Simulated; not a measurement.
# Taking charge from the 6s level of Tl⁺ in fractions

Aim: follow energy and eigenvalue as charge leaves the 6s level of Tl⁺ bit by bit, and test Janak's theorem, Slater's transition state and the straight-line condition.

The numbers are computed with a radial shooting solver on a logarithmic mesh, Libxc functionals (Dirac Kohn-Sham, PBEsol, spin-unpolarised, spherical densities, finite nucleus), except any that are marked as measured or tabulated.

### 1 The atom as given

| Quantity | Value |
| --- | --- |
| element | thallium (Z = 81) |
| charge | +1 |
| electrons | 80 |
| configuration | [Hg] |
| nuclear rms radius | 5.4759 fm |

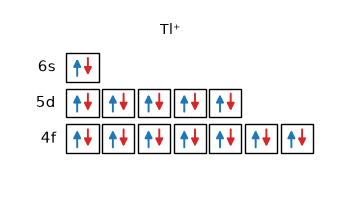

Occupation of the outer shells (arrows by Hund's rule).

### 2 Start: [Hg]

The run's settings:

```text
Z 81
configuration [Hg]
relativity Dirac
functional pbe_sol,pbe_sol
spin unpolarised
j_filling energy
nucleus finite rms 5.4759 fm
c 137.035999084
```

### 3 0.1 electron removed from 6s

Changes since step 2:

```diff
@@ -1,3 +1,3 @@
 Z 81
-configuration [Hg]
+configuration [Xe] 4f14 5d10 6s1.9
 relativity Dirac
```

### 4 0.2 electron removed from 6s

Changes since step 3:

```diff
@@ -1,3 +1,3 @@
 Z 81
-configuration [Xe] 4f14 5d10 6s1.9
+configuration [Xe] 4f14 5d10 6s1.8
 relativity Dirac
```

### 5 0.3 electron removed from 6s

Changes since step 4:

```diff
@@ -1,3 +1,3 @@
 Z 81
-configuration [Xe] 4f14 5d10 6s1.8
+configuration [Xe] 4f14 5d10 6s1.7
 relativity Dirac
```

### 6 0.4 electron removed from 6s

Changes since step 5:

```diff
@@ -1,3 +1,3 @@
 Z 81
-configuration [Xe] 4f14 5d10 6s1.7
+configuration [Xe] 4f14 5d10 6s1.6
 relativity Dirac
```

### 7 0.5 electron removed from 6s

Changes since step 6:

```diff
@@ -1,3 +1,3 @@
 Z 81
-configuration [Xe] 4f14 5d10 6s1.6
+configuration [Xe] 4f14 5d10 6s1.5
 relativity Dirac
```

### 8 0.6 electron removed from 6s

Changes since step 7:

```diff
@@ -1,3 +1,3 @@
 Z 81
-configuration [Xe] 4f14 5d10 6s1.5
+configuration [Xe] 4f14 5d10 6s1.4
 relativity Dirac
```

### 9 0.7 electron removed from 6s

Changes since step 8:

```diff
@@ -1,3 +1,3 @@
 Z 81
-configuration [Xe] 4f14 5d10 6s1.4
+configuration [Xe] 4f14 5d10 6s1.3
 relativity Dirac
```

### 10 0.8 electron removed from 6s

Changes since step 9:

```diff
@@ -1,3 +1,3 @@
 Z 81
-configuration [Xe] 4f14 5d10 6s1.3
+configuration [Xe] 4f14 5d10 6s1.2
 relativity Dirac
```

### 11 0.9 electron removed from 6s

Changes since step 10:

```diff
@@ -1,3 +1,3 @@
 Z 81
-configuration [Xe] 4f14 5d10 6s1.2
+configuration [Xe] 4f14 5d10 6s1.1
 relativity Dirac
```

### 12 1 electron removed from 6s

Changes since step 11:

```diff
@@ -1,3 +1,3 @@
 Z 81
-configuration [Xe] 4f14 5d10 6s1.1
+configuration [Xe] 4f14 5d10 6s1
 relativity Dirac
```

Before running it: what results should come out? Wanted: for each run, removed; E − E(0); eigenvalue; E minus straight line.

**Answer**, as computed:

```csv
removed (e),E − E(0) (eV),eigenvalue (eV),E minus straight line (eV)
0,0.000,-16.369,0.000
0.1,1.681,-17.245,-0.403
0.2,3.449,-18.128,-0.718
0.3,5.306,-19.016,-0.945
0.4,7.253,-19.912,-1.082
0.5,9.289,-20.813,-1.130
0.6,11.416,-21.720,-1.087
0.7,13.633,-22.634,-0.953
0.8,15.942,-23.552,-0.728
0.9,18.344,-24.477,-0.410
1,20.838,-25.406,0.000
```

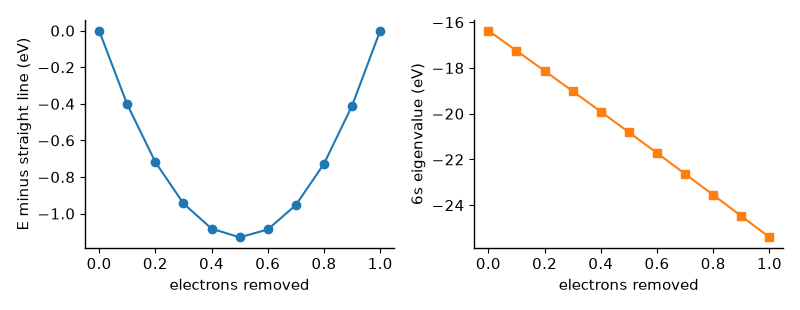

Left: the energy against the straight line between the ends. Right: the eigenvalue of the level emptied.

Removing the whole electron costs 20.838 eV, against 16.369 eV from minus the starting eigenvalue. Slater's transition state, half an electron removed, gives 20.813 eV. The trapezoid integral of minus the eigenvalue gives 20.838 eV over the range, against 20.838 eV from the energies (Janak's theorem). The eigenvalue moves by 9.04 eV per electron. E bends below the straight line by 1.13 eV at 0.5 electron removed: the delocalisation error of the functional. NIST lists 20.428 eV (measured) for the ionisation energy of Tl⁺.

**Sources of the measured values.**

From NIST: ionisation energy of Tl⁺ 20.4283 eV.

Run times: 11 timed runs behind this took 0.15 s of wall time each, on one thread (processor not recorded).
